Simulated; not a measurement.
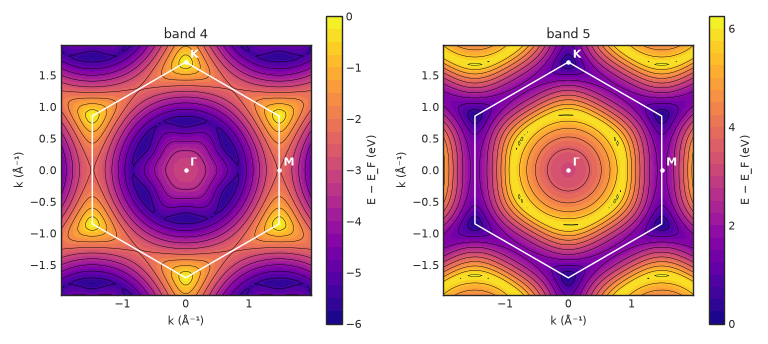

Two bands of one free-standing C layer cut from the bulk crystal (space group of the slab cell P6/mmm) over the plane of the sheet: the highest mostly filled and the lowest mostly empty one.

Method: DFT PBE, scalar-relativistic, plane waves, PAW; levels and slopes on a dense k mesh at the converged density. No spin polarisation. k mesh for the levels: 72×72×1. Unrelaxed database geometry. The cell comes from a database of computed structures, not from a measurement.

### Give both levels and their distance at the named points.

```csv
point,lower band (eV),upper band (eV),distance (eV)
Γ,−3.04,3.19,6.23
K,0.00,0.00,0.00
M,−2.38,1.69,4.07
```

### Is there a gap?

No gap shows on this mesh: the two bands touch at K, at the Fermi level, so the Fermi surface shrinks to points.

Timing: the run behind this (2 atoms in its input) took 14 s (wall time) on one thread of Arm Neoverse V1, with a peak memory of 0.41 GiB. The host was shared, so the time is rough. The program was a development build.
